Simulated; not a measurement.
## Geometry relaxation of ZnSe (part 1 of 2)

ZnSe (F-43m, 2 atoms in the cell), computed with DFT PBE, scalar-relativistic, plane waves, PAW, no spin polarisation.

The structure derives from an entry of the Crystallography Open Database. It belongs to a series of runs on one base structure; here: relaxed at 9 GPa. Figures and captions count atoms from 1; the log counts them from 0 in places.

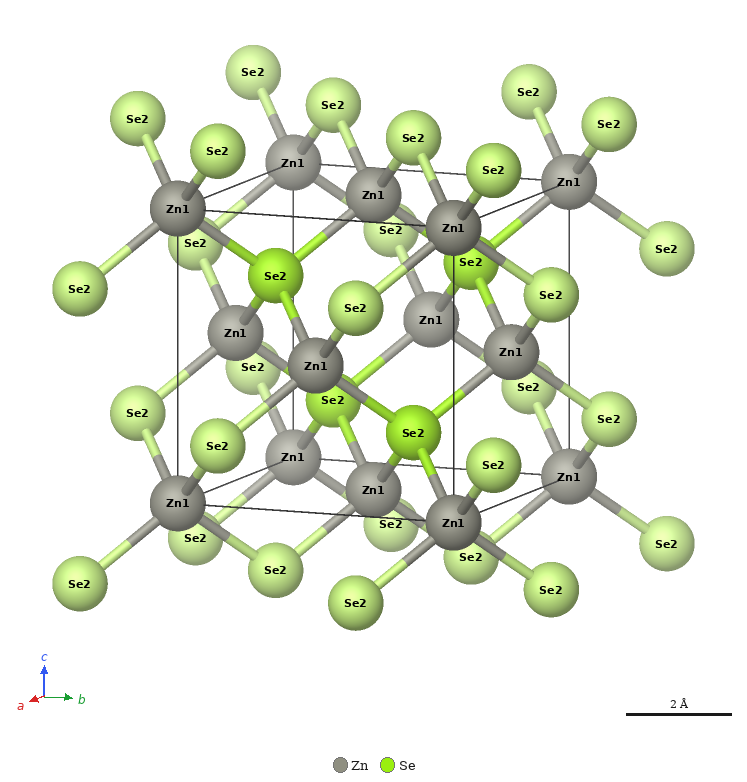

**Figure 1.** The input geometry (ball-and-stick view of the cell 4 times as large as that of the calculation, set on its symmetry axes, seen slightly off an axis; neighbours outside the cell are drawn fainter; atoms are numbered from 1 in the order of the input). Near neighbours in the crystal (not all of them lie inside the picture): Zn has 4 Se at 2.48 Å; Se has 4 Zn at 2.48 Å.

### Input
```yaml
crystal:
  lattice:
    - [0.0, 2.866304362, 2.866304362]
    - [2.866304362, 0.0, 2.866304362]
    - [2.866304362, 2.866304362, 0.0]
  atoms:
    - { symbol: Zn, position: [0.0, 0.0, 0.0] }
    - { symbol: Se, position: [0.75, 0.75, 0.75] }
basis:
  ecutwfc: 420
kpoints:
  mp_grid: { grid: [8, 8, 8] }
hamiltonian:
  xc: pbe
scf:
  occupations: { method: fixed }
output:
  forces: true
  stress: true
  eigenvalues: true
relax:
  adjacent_minimum: "off"
  f_tol: 0.001
  max_steps: 60
  cell: { stress_tol: 0.02, p_target: 9.0 }
```

Hardware: 1 thread of AMD EPYC (Zen 3), 64 GiB of memory available, shared host.

Command:
```bash
dft run input.yaml --threads 1 --pin off --max-ram 3072MiB --backend cpu --events-out ev --progress --plain --runs-dir out
```

### What the program printed
```
Engine: dft, x86_64-unknown-linux-gnu
Pseudopotentials: kind: paw
Pseudopotential: Zn, paw, valence charge 12, recommended cutoff 420 eV (normal), Zn.paw
Pseudopotential: Se, paw, valence charge 16, recommended cutoff 420 eV (normal), Se.paw
Functional definition: PBE
  parameter kappa = 0.804
  parameter beta = 0.06672455060314922
  exchange = pbe_x(kappa = kappa, mu = beta*pi^2/3)
  correlation = pbe_c(beta = beta)
Crystal: 2 atoms, lattice volume = 47.097 Å³
Basis set: ecut = 420 eV, 941 PW (Γ), exchange–correlation on 60×60×60 points (8 copies of the dense FFT grid, shifted against one another)
Bands: 18, of which v1, the nominal top of the filled ones, is band 14 counted from 1 (13 counted from 0)
Symmetry: 24 space group operations
Space group: F-43m (ITA 216), of the structure as read, at distance tolerance 3.6e-5 Å
k-points: 29 of 512 (time reversal used)
Non-local potential: Zn, projectors of the file, l = 0: 2, l = 1: 2, l = 2: 3, l = 3: 1
Non-local potential: Se, projectors of the file, l = 0: 2, l = 1: 2, l = 2: 3, l = 3: 1
PAW form: soft (Blöchl's): semilocal exchange-correlation on the pseudo side does not see the compensation charge
PAW one-centre angular grid: Zn, 590 points (default); XC on 64 Gauss nodes
PAW one-centre angular grid: Se, 590 points (default); XC on 64 Gauss nodes
Initial density: superposition of atomic densities (neutral atoms: chi_scale 0, normalization atom), corrected by the library's trained network
Initial wavefunctions: pseudopotential atomic-orbital guess
Functional: x = pbe(κ = 0.804, μ = 0.2195149727645171), c = pbe(β = 0.06672455060314922)
SCF iter   1: F=—  HF=-8789.536567 eV  |F-HF|=—  |Δ(HF+E_count)|=         —  Δρ=7.96e-4  dr2=4.98e-4  ethr=1.77e-3  ⟨swp⟩=5.0  Hψ=2373  notcnv=0  defer=51
preconditioner: auto → none  [insulator: Δε(μ)=1.145 eV  Ē_g=11.753 eV  n_scr=14 (ndim 8)  ℏωp=23.0 eV  f_vac=0.132  ε∞_Penn≈4.8]
SCF iter   2: F=—  HF=-8789.536327 eV  |F-HF|=—  |Δ(HF+E_count)|=   2.40e-4  Δρ=3.99e-4  dr2=3.90e-5  ethr=1.78e-6  ⟨swp⟩=2.1  Hψ=994  notcnv=0  defer=53
SCF iter   3: F=—  HF=-8789.536348 eV  |F-HF|=—  |Δ(HF+E_count)|=   2.11e-5  Δρ=1.83e-4  dr2=1.06e-5  ethr=1.39e-7  ⟨swp⟩=2.0  Hψ=765  notcnv=0  defer=33
SCF iter   4: F=—  HF=-8789.536351 eV  |F-HF|=—  |Δ(HF+E_count)|=   2.80e-6  Δρ=7.78e-5  dr2=1.28e-6  ethr=3.77e-8  ⟨swp⟩=2.0  Hψ=754  notcnv=0  defer=37
iter 5 did not close the SCF: its close was put off for the readings that it lacked (scf_convergence_deferred on its scf_iter line)
SCF iter   5: F=-8789.536356 eV  HF=-8789.536356 eV  |F-HF|=8.05e-8  |Δ(HF+E_count)|=   5.07e-6  Δρ=8.20e-6  dr2=2.50e-8  ethr=4.56e-9  ⟨swp⟩=2.0  Hψ=784  notcnv=0  defer=53
SCF iter   6: F=-8789.536356 eV  HF=-8789.536356 eV  |F-HF|=2.15e-9  |Δ(HF+E_count)|=   9.56e-8  Δρ=2.61e-6  dr2=2.31e-9  ethr=8.92e-11  ⟨swp⟩=5.3  Hψ=2404  notcnv=0
SCF 1 converged in 6 iterations: F = -8789.536356 eV  dr2 = 2.31e-9
  greatest PAW one-centre occupation: 1.000 electrons in one spin orbital (limit 2), on the Se atom at site 1 (counted from 0), in its partial waves of l = 2
relax step   1: F+E_penalty+E_count = -8789.53635616 eV  Δ(F+E_penalty+E_count) = +0.000e0 eV  max|allowed force component| = 1.388e-16 eV/Å  Δτ_max = 0.0000 Å  P = +0.007 GPa  Ω = 47.097 Å³  (6 SCF iters, dr2 threshold 1.00e-7 eV, accepted)
Crystal: 2 atoms, lattice volume = 41.627 Å³
Basis set: ecut = 420 eV, 869 PW (Γ), exchange–correlation on 60×60×60 points (8 copies of the dense FFT grid, shifted against one another)
Initial density: handed on by an earlier stage of this run
Initial wavefunctions: those handed on with the density
iter 1 solved again at ethr=2.70e-5 eV; its pass at ethr=3.10e-3 eV (dr2=7.55e-3 eV) is discarded
SCF iter   1: F=—  HF=-8789.397703 eV  |F-HF|=—  |Δ(HF+E_count)|=         —  Δρ=4.07e-3  dr2=7.60e-3  ethr=2.70e-5  ⟨swp⟩=1.6  Hψ=2942  notcnv=0  defer=51
preconditioner: auto → none  [insulator: Δε(μ)=1.641 eV  Ē_g=12.430 eV  n_scr=14 (ndim 8)  ℏωp=24.4 eV  f_vac=0.072  ε∞_Penn≈4.9]
SCF iter   2: F=—  HF=-8789.396630 eV  |F-HF|=—  |Δ(HF+E_count)|=   1.07e-3  Δρ=2.71e-3  dr2=1.71e-3  ethr=2.70e-5  ⟨swp⟩=2.1  Hψ=743  notcnv=0  defer=53
SCF iter   3: F=—  HF=-8789.397050 eV  |F-HF|=—  |Δ(HF+E_count)|=   4.20e-4  Δρ=1.42e-3  dr2=6.93e-4  ethr=6.11e-6  ⟨swp⟩=2.0  Hψ=817  notcnv=0  defer=53
SCF iter   4: F=—  HF=-8789.396671 eV  |F-HF|=—  |Δ(HF+E_count)|=   3.78e-4  Δρ=3.08e-4  dr2=2.25e-5  ethr=2.48e-6  ⟨swp⟩=2.0  Hψ=817  notcnv=0  defer=53
SCF iter   5: F=—  HF=-8789.396675 eV  |F-HF|=—  |Δ(HF+E_count)|=   3.35e-6  Δρ=3.97e-5  dr2=6.61e-7  ethr=8.04e-8  ⟨swp⟩=2.9  Hψ=1034  notcnv=0  defer=1
SCF iter   6: F=-8789.396675 eV  HF=-8789.396675 eV  |F-HF|=1.74e-8  |Δ(HF+E_count)|=   1.56e-7  Δρ=1.02e-5  dr2=2.61e-8  ethr=7.14e-10  ⟨swp⟩=6.4  Hψ=2685  notcnv=0
SCF 2 converged in 6 iterations: F = -8789.396675 eV  dr2 = 2.61e-8
relax step   2: F+E_penalty+E_count = -8789.39667501 eV  Δ(F+E_penalty+E_count) = +1.397e-1 eV  max|allowed force component| = 9.136e-17 eV/Å  Δτ_max = 0.0000 Å  P = +9.284 GPa  Ω = 41.627 Å³  energy of the carried Pulay correction = +1.852e-3 eV  (6 SCF iters, dr2 threshold 2.00e-7 eV, accepted)
Crystal: 2 atoms, lattice volume = 41.776 Å³
iter 1 solved again at ethr=2.80e-8 eV; its pass at ethr=3.10e-3 eV (dr2=7.84e-6 eV) is discarded
SCF iter   1: F=—  HF=-8789.405077 eV  |F-HF|=—  |Δ(HF+E_count)|=         —  Δρ=1.32e-4  dr2=6.61e-6  ethr=2.80e-8  ⟨swp⟩=2.2  Hψ=2647  notcnv=0  defer=14
preconditioner: auto → none  [insulator: Δε(μ)=1.643 eV  Ē_g=12.362 eV  n_scr=14 (ndim 8)  ℏωp=24.4 eV  f_vac=0.090  ε∞_Penn≈4.9]
SCF iter   2: F=—  HF=-8789.405075 eV  |F-HF|=—  |Δ(HF+E_count)|=   2.53e-6  Δρ=7.63e-5  dr2=1.50e-6  ethr=2.36e-8  ⟨swp⟩=2.0  Hψ=708  notcnv=0  defer=13
SCF iter   3: F=—  HF=-8789.405075 eV  |F-HF|=—  |Δ(HF+E_count)|=   3.56e-7  Δρ=4.51e-5  dr2=5.83e-7  ethr=5.36e-9  ⟨swp⟩=2.0  Hψ=757  notcnv=0  defer=17
SCF iter   4: F=-8789.405075 eV  HF=-8789.405075 eV  |F-HF|=6.87e-9  |Δ(HF+E_count)|=   3.36e-7  Δρ=8.39e-6  dr2=1.85e-8  ethr=7.14e-10  ⟨swp⟩=5.2  Hψ=2815  notcnv=0
SCF 3 converged in 4 iterations: F = -8789.405075 eV  dr2 = 1.85e-8
relax step   3: F+E_penalty+E_count = -8789.40507481 eV  Δ(F+E_penalty+E_count) = -8.400e-3 eV  max|allowed force component| = 9.136e-17 eV/Å  Δτ_max = 0.0000 Å  P = +8.944 GPa  Ω = 41.776 Å³  energy of the carried Pulay correction = +1.798e-3 eV  (4 SCF iters, dr2 threshold 2.00e-7 eV, accepted)
Crystal: 2 atoms, lattice volume = 41.751 Å³
iter 1 solved again at ethr=8.07e-10 eV; its pass at ethr=3.10e-3 eV (dr2=2.26e-7 eV) is discarded
SCF iter   1: F=—  HF=-8789.403704 eV  |F-HF|=—  |Δ(HF+E_count)|=         —  Δρ=2.01e-5  dr2=2.07e-7  ethr=8.07e-10  ⟨swp⟩=2.2  Hψ=2630  notcnv=0
preconditioner: auto → none  [insulator: Δε(μ)=1.645 eV  Ē_g=12.366 eV  n_scr=14 (ndim 8)  ℏωp=24.4 eV  f_vac=0.089  ε∞_Penn≈4.9]
SCF iter   2: F=—  HF=-8789.403702 eV  |F-HF|=—  |Δ(HF+E_count)|=   1.70e-6  Δρ=1.32e-5  dr2=4.23e-8  ethr=7.38e-10  ⟨swp⟩=2.1  Hψ=716  notcnv=0
SCF iter   3: F=—  HF=-8789.403702 eV  |F-HF|=—  |Δ(HF+E_count)|=   1.32e-9  Δρ=5.62e-6  dr2=1.24e-8  ethr=1.51e-10  ⟨swp⟩=2.0  Hψ=754  notcnv=0
SCF iter   4: F=-8789.403702 eV  HF=-8789.403702 eV  |F-HF|=3.09e-11  |Δ(HF+E_count)|=   6.10e-9  Δρ=1.26e-6  dr2=3.71e-10  ethr=2.84e-11  ⟨swp⟩=5.8  Hψ=2417  notcnv=0
SCF 4 converged in 4 iterations: F = -8789.403702 eV  dr2 = 3.71e-10
relax step   4: F+E_penalty+E_count = -8789.40370246 eV  Δ(F+E_penalty+E_count) = +1.372e-3 eV  max|allowed force component| = 1.029e-16 eV/Å  Δτ_max = 0.0000 Å  P = +9.000 GPa  Ω = 41.751 Å³  energy of the carried Pulay correction = +1.807e-3 eV  (4 SCF iters, dr2 threshold 7.94e-9 eV, accepted)
Basis set: ecut = 420 eV, 869 PW (Γ), exchange–correlation on 54×54×54 points (8 copies of the dense FFT grid, shifted against one another)
Initial wavefunctions: pseudopotential atomic-orbital guess (no wavefunctions were taken with the density)
iter 1 solved again at ethr=2.93e-8 eV; its pass at ethr=3.10e-3 eV (dr2=8.20e-6 eV) is discarded
SCF iter   1: F=—  HF=-8789.401999 eV  |F-HF|=—  |Δ(HF+E_count)|=         —  Δρ=1.72e-4  dr2=3.47e-6  ethr=2.93e-8  ⟨swp⟩=3.3  Hψ=3865  notcnv=0  defer=52
preconditioner: auto → none  [insulator: Δε(μ)=1.645 eV  Ē_g=12.366 eV  n_scr=14 (ndim 8)  ℏωp=24.4 eV  f_vac=0.090  ε∞_Penn≈4.9]
SCF iter   2: F=—  HF=-8789.402006 eV  |F-HF|=—  |Δ(HF+E_count)|=   7.48e-6  Δρ=2.22e-4  dr2=9.57e-6  ethr=1.24e-8  ⟨swp⟩=2.8  Hψ=1040  notcnv=0  defer=41
SCF iter   3: F=—  HF=-8789.402007 eV  |F-HF|=—  |Δ(HF+E_count)|=   9.66e-7  Δρ=5.58e-5  dr2=1.07e-6  ethr=1.24e-8  ⟨swp⟩=2.0  Hψ=757  notcnv=0  defer=1
SCF iter   4: F=—  HF=-8789.402006 eV  |F-HF|=—  |Δ(HF+E_count)|=   9.64e-7  Δρ=1.10e-5  dr2=2.82e-8  ethr=3.83e-9  ⟨swp⟩=2.0  Hψ=754  notcnv=0
SCF iter   5: F=—  HF=-8789.402006 eV  |F-HF|=—  |Δ(HF+E_count)|=  7.09e-10  Δρ=3.29e-6  dr2=1.66e-9  ethr=1.01e-10  ⟨swp⟩=2.1  Hψ=945  notcnv=0
SCF iter   6: F=—  HF=-8789.402006 eV  |F-HF|=—  |Δ(HF+E_count)|=   1.93e-9  Δρ=3.87e-7  dr2=1.66e-11  ethr=5.92e-12  ⟨swp⟩=2.2  Hψ=800  notcnv=0
SCF iter   7: F=-8789.402006 eV  HF=-8789.402006 eV  |F-HF|=0.00e0  |Δ(HF+E_count)|=  4.73e-11  Δρ=7.48e-8  dr2=9.48e-13  ethr=1.00e-12  ⟨swp⟩=7.0  Hψ=2792  notcnv=0
SCF 5 converged in 7 iterations: F = -8789.402006 eV  dr2 = 9.48e-13
relax step   5: F+E_penalty+E_count = -8789.40200614 eV  Δ(F+E_penalty+E_count) = +1.696e-3 eV  max|allowed force component| = 9.136e-17 eV/Å  Δτ_max = 0.0000 Å  P = +8.991 GPa  Ω = 41.751 Å³  stress off target by 9.04e-3 GPa  SCF on the basis re-selected at this cell (its energy is not comparable with the rows above)  (7 SCF iters)
```

Cost: the PBE cell relaxation behind this (2 atoms in its input) took 11 s on one thread of AMD EPYC 7R43 (Zen 3). The machine was shared, and the program was a development build.
